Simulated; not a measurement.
# CsAs: what a guessed cell relaxes into, part 2 of 2

Where does this trial cell of CsAs go when cell and atoms are let free?

DFT PBE, scalar-relativistic, plane waves, PAW. Earlier steps stand in the parts before.

## 4. Full relaxation

The end of the coarse run is made exact in the group found at a tolerance of 0.06 Å and reduced to its primitive cell.

The input, input.yaml:

```yaml
crystal:
  lattice:
    - [0.0, 4.0650374927, 4.0650374927]
    - [4.0650374927, 0.0, 4.0650374927]
    - [4.0650374927, 4.0650374927, 0.0]
  atoms:
    - { symbol: Cs, position: [0.0, 0.0, 0.0] }
    - { symbol: As, position: [0.75, 0.75, 0.75] }
basis:
  ecutwfc: 420
kpoints:
  mp_grid: { grid: [12, 12, 12] }
hamiltonian:
  xc: pbe
scf:
  occupations: { method: gaussian, width: 0.1 }
output:
  forces: true
  stress: true
  eigenvalues: true
relax:
  adjacent_minimum: "off"
  f_tol: 0.01
  max_steps: 80
  cell: { stress_tol: 0.05 }
```

The run is started by

```console
dft run input.yaml --threads 1 --pin off --max-ram 2560MiB --backend cpu --events-out ev --progress --plain --runs-dir out
```

Log:

```text
Warning: RAYON_NUM_THREADS=1 ignored (pool sized by the plan → 1); use --threads N
Engine: dft, x86_64-unknown-linux-gnu
Pseudopotentials: kind: paw
Pseudopotential: Cs, paw, valence charge 9, recommended cutoff 420 eV (normal), Cs.paw
Pseudopotential: As, paw, valence charge 15, recommended cutoff 420 eV (normal), As.paw
Functional definition: PBE
  parameter kappa = 0.804
  parameter beta = 0.06672455060314922
  exchange = pbe_x(kappa = kappa, mu = beta*pi^2/3)
  correlation = pbe_c(beta = beta)
Crystal: 2 atoms, lattice volume = 134.346 Å³
Basis set: ecut = 420 eV, 2685 PW (Γ), exchange–correlation on 80×80×80 points (8 copies of the dense FFT grid, shifted against one another)
Bands: 16, of which v1, the nominal top of the filled ones, is band 12 counted from 1 (11 counted from 0)
Symmetry: 24 space group operations
Space group: F-43m (ITA 216), of the structure as read, at distance tolerance 5.1e-5 Å
k-points: 72 of 1728 (time reversal used)
Non-local potential: Cs, projectors of the file, l = 0: 3, l = 1: 2, l = 2: 2, l = 3: 2
Non-local potential: As, projectors of the file, l = 0: 2, l = 1: 2, l = 2: 3, l = 3: 1
PAW form: soft (Blöchl's): semilocal exchange-correlation on the pseudo side does not see the compensation charge
PAW one-centre angular grid: Cs, 194 points (default); XC on 64 Gauss nodes
PAW one-centre angular grid: As, 590 points (default); XC on 64 Gauss nodes
Initial density: superposition of atomic densities (neutral atoms: chi_scale 0, normalization atom), corrected by the library's trained network
Initial wavefunctions: pseudopotential atomic-orbital guess
Functional: x = pbe(κ = 0.804, μ = 0.2195149727645171), c = pbe(β = 0.06672455060314922)
SCF iter   1: F=—  HF=-10525.394930 eV  |F-HF|=—  |Δ(HF+E_count)|=         —  Δρ=6.69e-4  dr2=6.50e-4  ethr=1.77e-3  ⟨swp⟩=6.0  Hψ=6501  notcnv=0
preconditioner: auto → LDOS  [metal: Δε(μ)=0.001 eV  Ē_g=9.060 eV  σ=0.100 eV  W_gap=0.01  n_scr=14 (ndim 8)  ℏωp=11.1 eV  f_vac=0.292  D(μ)=14.26/eV (n_scr^D=180)  β→1.0]
SCF iter   2: F=—  HF=-10525.396232 eV  |F-HF|=—  |Δ(HF+E_count)|=   1.30e-3  Δρ=2.07e-4  dr2=1.05e-4  ethr=2.71e-6  ⟨swp⟩=2.1  Hψ=2750  notcnv=0
SCF iter   3: F=—  HF=-10525.396424 eV  |F-HF|=—  |Δ(HF+E_count)|=   1.93e-4  Δρ=1.14e-4  dr2=5.79e-5  ethr=4.36e-7  ⟨swp⟩=2.0  Hψ=2055  notcnv=0
SCF iter   4: F=—  HF=-10525.396423 eV  |F-HF|=—  |Δ(HF+E_count)|=   1.16e-6  Δρ=6.14e-5  dr2=1.93e-5  ethr=2.41e-7  ⟨swp⟩=2.0  Hψ=2050  notcnv=0
SCF iter   5: F=—  HF=-10525.396431 eV  |F-HF|=—  |Δ(HF+E_count)|=   7.65e-6  Δρ=3.36e-5  dr2=5.42e-6  ethr=8.05e-8  ⟨swp⟩=2.2  Hψ=1417  notcnv=0
SCF iter   6: F=—  HF=-10525.396430 eV  |F-HF|=—  |Δ(HF+E_count)|=   1.03e-6  Δρ=1.97e-5  dr2=1.89e-6  ethr=2.26e-8  ⟨swp⟩=2.0  Hψ=1322  notcnv=0
SCF iter   7: F=—  HF=-10525.396429 eV  |F-HF|=—  |Δ(HF+E_count)|=   3.62e-7  Δρ=9.35e-6  dr2=3.43e-7  ethr=7.89e-9  ⟨swp⟩=2.0  Hψ=1358  notcnv=0
SCF iter   8: F=-10525.396429 eV  HF=-10525.396429 eV  |F-HF|=7.40e-9  |Δ(HF+E_count)|=   4.19e-9  Δρ=1.37e-6  dr2=3.40e-9  ethr=4.17e-10  ⟨swp⟩=6.4  Hψ=5085  notcnv=0
SCF 1 converged in 8 iterations: F = -10525.396429 eV  dr2 = 3.40e-9
relax step   1: F+E_penalty+E_count = -10525.39642940 eV  Δ(F+E_penalty+E_count) = +0.000e0 eV  max|allowed force component| = 2.515e-17 eV/Å  Δτ_max = 0.0000 Å  P = +0.200 GPa  Ω = 134.346 Å³  (8 SCF iters, dr2 threshold 1.00e-7 eV, accepted)
Crystal: 2 atoms, lattice volume = 135.547 Å³
Initial density: handed on by an earlier stage of this run
Initial wavefunctions: those handed on with the density
iter 1 solved again at ethr=3.32e-7 eV; its pass at ethr=3.10e-3 eV (dr2=7.97e-5 eV) is discarded
SCF iter   1: F=—  HF=-10525.397735 eV  |F-HF|=—  |Δ(HF+E_count)|=         —  Δρ=1.56e-4  dr2=7.19e-5  ethr=3.32e-7  ⟨swp⟩=2.0  Hψ=7225  notcnv=0
preconditioner: auto → LDOS  [metal: Δε(μ)=0.001 eV  Ē_g=9.075 eV  σ=0.100 eV  W_gap=0.00  n_scr=14 (ndim 8)  ℏωp=11.0 eV  f_vac=0.300  D(μ)=14.53/eV (n_scr^D=180)  β→1.0]
SCF iter   2: F=—  HF=-10525.397730 eV  |F-HF|=—  |Δ(HF+E_count)|=   5.72e-6  Δρ=7.57e-5  dr2=2.32e-5  ethr=3.00e-7  ⟨swp⟩=2.2  Hψ=1409  notcnv=0
SCF iter   3: F=—  HF=-10525.397729 eV  |F-HF|=—  |Δ(HF+E_count)|=   1.02e-6  Δρ=5.69e-5  dr2=1.49e-5  ethr=9.68e-8  ⟨swp⟩=2.0  Hψ=1638  notcnv=0
SCF iter   4: F=—  HF=-10525.397726 eV  |F-HF|=—  |Δ(HF+E_count)|=   3.18e-6  Δρ=3.31e-5  dr2=4.12e-6  ethr=6.21e-8  ⟨swp⟩=2.0  Hψ=2047  notcnv=0
SCF iter   5: F=—  HF=-10525.397725 eV  |F-HF|=—  |Δ(HF+E_count)|=   5.52e-7  Δρ=9.62e-6  dr2=3.95e-7  ethr=1.72e-8  ⟨swp⟩=2.0  Hψ=2049  notcnv=0
SCF iter   6: F=-10525.397725 eV  HF=-10525.397725 eV  |F-HF|=4.49e-9  |Δ(HF+E_count)|=   3.31e-7  Δρ=2.66e-6  dr2=4.10e-8  ethr=4.17e-10  ⟨swp⟩=3.0  Hψ=4556  notcnv=0
SCF 2 converged in 6 iterations: F = -10525.397725 eV  dr2 = 4.10e-8
relax step   2: F+E_penalty+E_count = -10525.39772530 eV  Δ(F+E_penalty+E_count) = -1.296e-3 eV  max|allowed force component| = 3.542e-17 eV/Å  Δτ_max = 0.0000 Å  P = +0.153 GPa  Ω = 135.547 Å³  energy of the carried Pulay correction = -2.544e-5 eV  (6 SCF iters, dr2 threshold 1.00e-7 eV, accepted)
Crystal: 2 atoms, lattice volume = 139.565 Å³
Basis set: ecut = 420 eV, 2733 PW (Γ), exchange–correlation on 80×80×80 points (8 copies of the dense FFT grid, shifted against one another)
iter 1 solved again at ethr=3.38e-6 eV; its pass at ethr=3.10e-3 eV (dr2=8.10e-4 eV) is discarded
SCF iter   1: F=—  HF=-10525.399754 eV  |F-HF|=—  |Δ(HF+E_count)|=         —  Δρ=5.12e-4  dr2=8.34e-4  ethr=3.38e-6  ⟨swp⟩=2.0  Hψ=7535  notcnv=0
preconditioner: auto → LDOS  [metal: Δε(μ)=0.002 eV  Ē_g=9.063 eV  σ=0.100 eV  W_gap=0.01  n_scr=14 (ndim 8)  ℏωp=10.9 eV  f_vac=0.310  D(μ)=15.28/eV (n_scr^D=180)  β→1.0]
SCF iter   2: F=—  HF=-10525.399664 eV  |F-HF|=—  |Δ(HF+E_count)|=   9.06e-5  Δρ=2.55e-4  dr2=2.78e-4  ethr=3.38e-6  ⟨swp⟩=2.1  Hψ=1373  notcnv=0
SCF iter   3: F=—  HF=-10525.399655 eV  |F-HF|=—  |Δ(HF+E_count)|=   8.45e-6  Δρ=1.92e-4  dr2=1.79e-4  ethr=1.16e-6  ⟨swp⟩=2.0  Hψ=1554  notcnv=0
SCF iter   4: F=—  HF=-10525.399612 eV  |F-HF|=—  |Δ(HF+E_count)|=   4.36e-5  Δρ=1.16e-4  dr2=5.44e-5  ethr=7.47e-7  ⟨swp⟩=2.0  Hψ=2049  notcnv=0
SCF iter   5: F=—  HF=-10525.399612 eV  |F-HF|=—  |Δ(HF+E_count)|=   7.93e-8  Δρ=2.93e-5  dr2=3.80e-6  ethr=2.27e-7  ⟨swp⟩=3.0  Hψ=2141  notcnv=0
SCF iter   6: F=—  HF=-10525.399615 eV  |F-HF|=—  |Δ(HF+E_count)|=   3.24e-6  Δρ=7.99e-6  dr2=3.72e-7  ethr=1.58e-8  ⟨swp⟩=2.0  Hψ=1637  notcnv=0
SCF iter   7: F=-10525.399615 eV  HF=-10525.399615 eV  |F-HF|=2.19e-9  |Δ(HF+E_count)|=   1.91e-7  Δρ=3.52e-6  dr2=4.81e-8  ethr=2.43e-10  ⟨swp⟩=3.6  Hψ=5309  notcnv=0
SCF 3 converged in 7 iterations: F = -10525.399615 eV  dr2 = 4.81e-8
relax step   3: F+E_penalty+E_count = -10525.39961525 eV  Δ(F+E_penalty+E_count) = -1.890e-3 eV  max|allowed force component| = 1.128e-17 eV/Å  Δτ_max = 0.0000 Å  P = +0.008 GPa  Ω = 139.565 Å³  energy of the carried Pulay correction = -1.089e-4 eV  (7 SCF iters, dr2 threshold 5.83e-8 eV, accepted)
Initial wavefunctions: pseudopotential atomic-orbital guess (no wavefunctions were taken with the density)
iter 1 solved again at ethr=1.06e-7 eV; its pass at ethr=3.10e-3 eV (dr2=2.54e-5 eV) is discarded
SCF iter   1: F=—  HF=-10525.399680 eV  |F-HF|=—  |Δ(HF+E_count)|=         —  Δρ=1.73e-5  dr2=1.04e-7  ethr=1.06e-7  ⟨swp⟩=3.0  Hψ=9669  notcnv=0
preconditioner: auto → LDOS  [metal: Δε(μ)=0.000 eV  Ē_g=9.057 eV  σ=0.100 eV  W_gap=0.00  n_scr=14 (ndim 8)  ℏωp=10.9 eV  f_vac=0.309  D(μ)=15.22/eV (n_scr^D=180)  β→1.0]
SCF iter   2: F=—  HF=-10525.399732 eV  |F-HF|=—  |Δ(HF+E_count)|=   5.24e-5  Δρ=3.44e-6  dr2=3.61e-8  ethr=4.35e-10  ⟨swp⟩=2.0  Hψ=2076  notcnv=0
SCF iter   3: F=—  HF=-10525.399732 eV  |F-HF|=—  |Δ(HF+E_count)|=   1.95e-7  Δρ=1.76e-6  dr2=9.02e-9  ethr=1.51e-10  ⟨swp⟩=2.0  Hψ=2064  notcnv=0
SCF iter   4: F=—  HF=-10525.399732 eV  |F-HF|=—  |Δ(HF+E_count)|=   1.47e-7  Δρ=1.04e-6  dr2=6.03e-9  ethr=3.76e-11  ⟨swp⟩=2.0  Hψ=1976  notcnv=0
SCF iter   5: F=—  HF=-10525.399732 eV  |F-HF|=—  |Δ(HF+E_count)|=  7.53e-10  Δρ=5.92e-7  dr2=1.80e-9  ethr=2.51e-11  ⟨swp⟩=2.0  Hψ=1326  notcnv=0
SCF iter   6: F=—  HF=-10525.399732 eV  |F-HF|=—  |Δ(HF+E_count)|=  7.28e-11  Δρ=2.95e-7  dr2=4.15e-10  ethr=7.52e-12  ⟨swp⟩=2.2  Hψ=1417  notcnv=0
SCF iter   7: F=-10525.399732 eV  HF=-10525.399732 eV  |F-HF|=1.09e-11  |Δ(HF+E_count)|=  9.09e-12  Δρ=2.72e-8  dr2=2.57e-12  ethr=1.00e-12  ⟨swp⟩=4.7  Hψ=5533  notcnv=0
SCF 4 converged in 7 iterations: F = -10525.399732 eV  dr2 = 2.57e-12
relax step   4: F+E_penalty+E_count = -10525.39973236 eV  Δ(F+E_penalty+E_count) = -1.171e-4 eV  max|allowed force component| = 1.258e-17 eV/Å  Δτ_max = 0.0000 Å  P = +0.009 GPa  Ω = 139.565 Å³  stress off target by 8.90e-3 GPa  SCF on the basis re-selected at this cell (its energy is not comparable with the rows above)  (7 SCF iters)
basis re-selected at this cell: Δ(F+E_penalty+E_count) = -1.171e-4 eV, ΔP = +0.001 GPa vs the last step (what re-selecting the basis moved, of the pressure what is left beyond the Pulay correction that the steps carried, after the strain that the cell walked since its last selection, with what the two solves' SCF thresholds leave and, on support functions, any second-order correction that the steps lacked; it is no measure of the basis error at this ecutwfc). This SCF's stress stands 8.90e-3 GPa from its target on what of the cell is left free (relax.cell.stress_tol is 5.00e-2 GPa) and its largest allowed force component is 1.26e-17 eV/Å (relax.f_tol is 1.00e-2 eV/Å): within both
SCF converged after 7 iterations
Free energy (F): -10525.399732 eV
Harris-Foulkes:  -10525.399732 eV  (|F-HF|=1.09e-11)
Internal energy: -10525.323618 eV  (E = F + TS)
E sigma→0 (E₀):  -10525.361675 eV
Entropy (-TS):   -0.076115 eV (-38.057 meV/atom)
Fermi energy:    1.200242 eV
--- Per-component energies (eV) ---
  E_band       = -426.674941
  E_kinetic    = 243.782991
  E_local      = -3079.755739  (includes V_loc(G=0)·N_el)
  E_nonlocal   = -641.048328
  E_hartree    = 1520.128975
  E_xc         = -251.282330
  E_vxc        = -202.516942  (∫ρ·V_xc dr)
  E_paw        = -6901.067780  (= ΣΔE_a)
  E_vpaw       = 212.605129  (= ΣTr[D̂ρ^β])
  E_aug_tail   = 0.000007  (compensation charges beyond the density's cutoff)
  E_ewald      = -1416.081414
  E_smearing   = -0.076115  (= −TS)
  E_closure    = 0.000000  (closes the sum)
  Σ components = -10525.399732   (vs F -10525.399732, Δ=0.00e0)
--- Forces (eV/Å), atoms counted from 1 ---
  atom   1  Cs    -0.00000000    -0.00000000     0.00000000
  atom   2  As     0.00000000     0.00000000    -0.00000000
  max |Σ_I F_I| component: 1.65e-17 eV/Å
--- Stress (GPa, compression-positive) ---
        0.008899       0.000000       0.000000
        0.000000       0.008899      -0.000000
        0.000000      -0.000000       0.008899
  P = ⅓ Tr σ = 0.0089 GPa (0.089 kbar)
--- Band table (eV; the first three rows and the last of 72) ---
  k-point 0: bands = ["-33.3336", "-33.3336", "-33.3336", "-33.3327", "-33.3327", "-20.1067", "-7.7404", "-6.9437", "-6.9437", "-6.9437", "1.0693", "1.0693", "1.0693", "3.6784", "6.3938", "6.3938"]
  k-point 1: bands = ["-33.3336", "-33.3336", "-33.3336", "-33.3327", "-33.3327", "-20.1064", "-7.7701", "-6.9451", "-6.9451", "-6.9126", "1.0398", "1.0781", "1.0781", "3.7980", "6.3255", "6.3255"]
  k-point 2: bands = ["-33.3336", "-33.3336", "-33.3336", "-33.3327", "-33.3327", "-20.1056", "-7.8415", "-6.9488", "-6.9488", "-6.8374", "0.9759", "1.1016", "1.1016", "4.1155", "6.2107", "6.2107"]
  k-point 71: bands = ["-33.3336", "-33.3336", "-33.3336", "-33.3327", "-33.3327", "-20.1009", "-8.1209", "-7.0143", "-6.9947", "-6.4714", "0.9227", "1.0638", "1.3560", "4.9057", "5.5631", "6.9995"]
--- Relaxed structure (3 steps of the walk, 3 accepted, 1 SCFs on fresh bases) ---
  F+E_penalty+E_count = -10525.39973236 eV   max|allowed force component| = 1.258e-17 eV/Å   (the final SCF, on the basis selected at the relaxed cell)
  cell:  # Å, volume = 139.5648 Å³
    - [-1.3757504488818093e-33, 4.117010666671706, 4.117010666671706]
    - [4.117010666671706, 1.5286116098686744e-34, 4.117010666671706]
    - [4.117010666671706, 4.117010666671706, -1.5286116098686773e-33]
  atoms:
    - { symbol: Cs, position: [5.813664794406314e-34, -6.366407117813367e-34, -6.741482265839579e-34] }
    - { symbol: As, position: [0.75, 0.75, 0.75] }
```

Wall time 40 s (1 thread of Intel Xeon 6975P-C (Granite Rapids), shared host); peak memory 0.54 GiB.

The steps of the relaxation:

| step | E - E(step 1) (eV/cell) | largest force component (eV/Å) | pressure (GPa) | volume (Å³) |
| --- | --- | --- | --- | --- |
| 1 | 0.0000 | 0.0000 | 0.20 | 134.35 |
| 2 | -0.0013 | 0.0000 | 0.15 | 135.55 |
| 3 | -0.0032 | 0.0000 | 0.01 | 139.56 |
| 4 | -0.0033 | 0.0000 | 0.01 | 139.56 |

Step 1 is the start. Step 4 repeats the geometry before it on a plane-wave basis chosen anew for that cell, so its energy need not be comparable with the rows above.

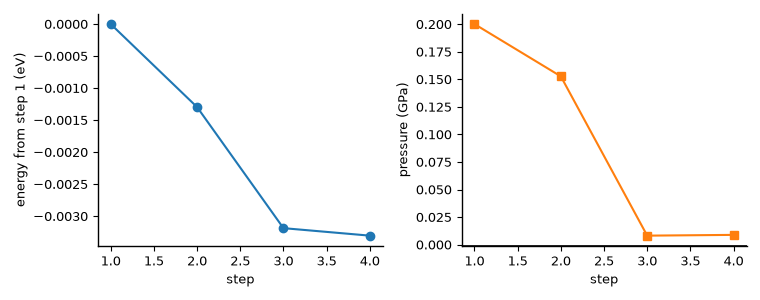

Energy and pressure along the relaxation.

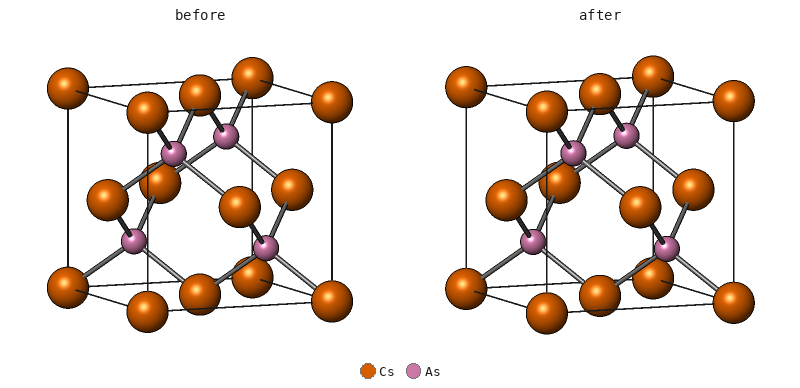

Before and after, at one scale. The change is too small to see at this scale.

Lengths and angles in the start's conventional setting:

|  | before | after | change |
| --- | --- | --- | --- |
| a (Å) | 8.130 | 8.234 | +1.3 % |
| b (Å) | 8.130 | 8.234 | +1.3 % |
| c (Å) | 8.130 | 8.234 | +1.3 % |
| volume (Å³/atom) | 67.17 | 69.78 | +3.9 % |
| shortest distance (Å) | 3.520 | 3.565 | +1.3 % |
| space group (0.01 Å) | F-43m | F-43m | same |

The run keeps the 24 symmetry operations of the start, so it could not have lowered the symmetry.

## 5. Changing settings: ecutwfc 14.7 Ry, mp_grid.grid [8, 8, 8]

The input, input.yaml:

```yaml
crystal:
  lattice:
    - [0.0, 4.1170106667, 4.1170106667]
    - [4.1170106667, 0.0, 4.1170106667]
    - [4.1170106667, 4.1170106667, 0.0]
  atoms:
    - { symbol: Cs, position: [0.0, 0.0, 0.0] }
    - { symbol: As, position: [0.75, 0.75, 0.75] }
basis:
  ecutwfc: "14.7 Ry"
kpoints:
  mp_grid: { grid: [8, 8, 8] }
hamiltonian:
  xc: pbe
scf:
  occupations: { method: gaussian, width: 0.1 }
output:
  forces: true
  eigenvalues: true
  stress: true
```

The run is started by

```console
dft run input.yaml --threads 1 --pin off --max-ram 2560MiB --backend cpu --events-out ev --progress --plain --runs-dir out
```

Log, shortened:

```text
Warning: basis.ecutwfc = 200.00368890801178 eV is below the records' recommended 420 eV, and the density's cutoff is lower with it unless basis.ecutrho_ratio is high enough to keep the records' density cutoff: compare with a run at a higher cutoff
Warning: RAYON_NUM_THREADS=1 ignored (pool sized by the plan → 1); use --threads N
[...]
Pseudopotentials: kind: paw
Pseudopotential: Cs, paw, valence charge 9, recommended cutoff 420 eV (normal), Cs.paw
Pseudopotential: As, paw, valence charge 15, recommended cutoff 420 eV (normal), As.paw
Functional definition: PBE
[...]
Crystal: 2 atoms, lattice volume = 139.565 Å³
Basis set: ecut = 200.00368890801178 eV, 893 PW (Γ), exchange–correlation on 54×54×54 points (8 copies of the dense FFT grid, shifted against one another)
Bands: 16, of which v1, the nominal top of the filled ones, is band 12 counted from 1 (11 counted from 0)
Symmetry: 24 space group operations
Space group: F-43m (ITA 216), of the structure as read, at distance tolerance 5.2e-5 Å
k-points: 29 of 512 (time reversal used)
[...]
SCF iter   1: F=—  HF=-10521.583423 eV  |F-HF|=—  |Δ(HF+E_count)|=         —  Δρ=7.00e-3  dr2=3.38e-2  ethr=1.77e-3  ⟨swp⟩=5.8  Hψ=2428  notcnv=0
[...]
SCF iter   9: F=-10520.554837 eV  HF=-10520.554837 eV  |F-HF|=6.91e-9  |Δ(HF+E_count)|=   8.65e-7  Δρ=1.32e-6  dr2=2.44e-9  ethr=4.17e-10  ⟨swp⟩=6.0  Hψ=2034  notcnv=0
[...]
SCF converged after 9 iterations
Free energy (F): -10520.554837 eV
[...]
E sigma→0 (E₀):  -10520.516336 eV
Entropy (-TS):   -0.077002 eV (-38.501 meV/atom)
Fermi energy:    1.164400 eV
[...]
--- Forces (eV/Å), atoms counted from 1 ---
  atom   1  Cs    -0.00000000     0.00000000     0.00000000
  atom   2  As     0.00000000    -0.00000000     0.00000000
[...]
--- Stress (GPa, compression-positive) ---
        0.006660      -0.000000       0.000000
       -0.000000       0.006660      -0.000000
       -0.000000      -0.000000       0.006660
  P = ⅓ Tr σ = 0.0067 GPa (0.067 kbar)
--- Band table (eV; the first three rows and the last of 29) ---
  k-point 0: bands = ["-37.1290", "-37.1290", "-37.1290", "-37.0516", "-37.0516", "-20.1675", "-7.9008", "-6.9782", "-6.9782", "-6.9782", "1.0352", "1.0352", "1.0352", "3.6398", "6.4137", "6.4137"]
[...]
```

Run time: 1.6 s. Hardware: 1 thread of Intel Xeon 6975P-C (Granite Rapids), shared host; peak memory 0.38 GiB.

```csv
run,ending,energy change,pressure (GPa),gap (eV),force (eV/Å),cycles,time
step 4,converged,0,0.0,0.00,0.00,-,40 s
variant,converged,+2.42 eV/atom,0.0,0.00,0.00,9,1.6 s
```

Changing the cutoff and k-point mesh moves the energy by +2.42 eV/atom. More than one kind of setting changed, and this run alone doesn't tell their shares apart. The log warns that the cutoff is under what these potentials recommend, so the shift holds truncation error. These settings are too coarse to quote as the system's properties.

## 6. Summary of results

What follows sums up all 2 parts. Changes of volume or cell count from the first structure of part 1.

```
                              quantity                                                                      value
symmetry at the end (tolerance 0.05 Å)                                                space group F-43m (No. 216)
                     conventional cell  a = 8.234 Å, b = 8.234 Å, c = 8.234 Å, α = 90.00°, β = 90.00°, γ = 90.00°
                                volume                                                              69.78 Å³/atom
              energy over the elements                                                              +0.77 eV/atom
                       gap on the mesh                                                               none (metal)
```

In words: The space group F-43m (No. 216) is kept, and the volume per atom grows by 118.6 % from the first guess. With a positive formation energy it can't be a ground state. No finished test with a distortion of lower symmetry is shown, so the end may be a saddle point.
